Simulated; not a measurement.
# AlClO: crystal structure

AlClO, orthorhombic, space group Pmmn (No. 59), a = 3.172 Å, b = 3.662 Å and c = 8.798 Å. Cell and atoms were relaxed with PBE.

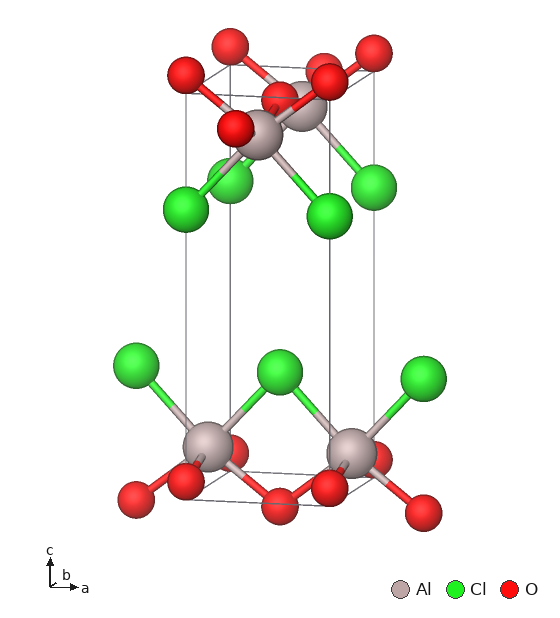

The frame is the conventional cell. Atoms beyond the cell are drawn where they complete the neighbours of those inside.

Each Al has four O and two Cl neighbours, four at 1.88–2.00 Å and two at 2.32 Å. Each Cl is bound to two Al. Each O is bound to four Al. The bonds drawn link the atoms into layers; none run from one layer to the next.

The conventional cell holds 2 formula units in 102.2 Å³, which makes a density of 2.55 g/cm³. Whether AlClO takes this structure at room conditions isn't tested here.

Measured cost: 2 min on 1 thread of Arm Neoverse V2, shared host (cell relaxation, PBE, AlClO, 6 atoms, k-mesh 9×7×4, cutoff 420 eV).
